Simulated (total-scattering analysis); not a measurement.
# Picking out the neighbours of Cl in liquid NaCl

512 atoms of liquid NaCl at 1730 K were simulated by classical molecular dynamics, Lennard-Jones and Coulomb ion parameters for SPC/E (Joung and Cheatham, J. Phys. Chem. B 112, 9020 (2008)), full charges. The density is 1.08 g/cm³. All curves are averages over 5.2 ps. F(Q) was worked out twice from the same atoms, with all Cl as ³⁵Cl and as ³⁷Cl.

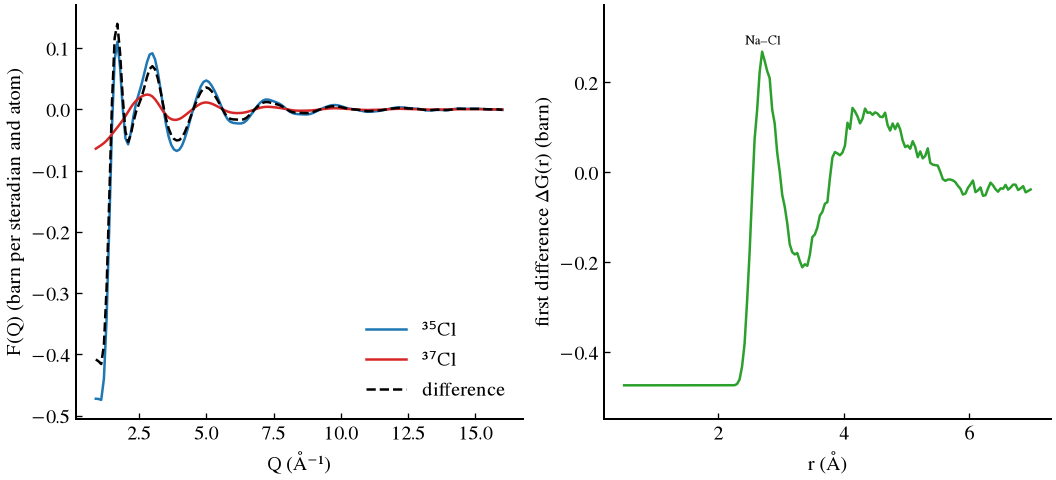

³⁵Cl scatters neutrons with a length of 11.70 fm, ³⁷Cl with 3.08 fm. All other atoms scatter as before, so in the difference of the two F(Q) every pair without Cl cancels. What is left weighs Cl–Cl with 67 % and Na–Cl with 33 %. The right panel shows the same difference by distance, taken straight from the pair functions: a peak at 2.71 Å for Na–Cl.

Run time: 2.5 min on 1 thread of Intel Xeon Platinum 8259CL at 2.50GHz (Skylake/Cascade Lake), shared host (LAMMPS, dynamics of 58105 steps in all, NaCl, 512 atoms).
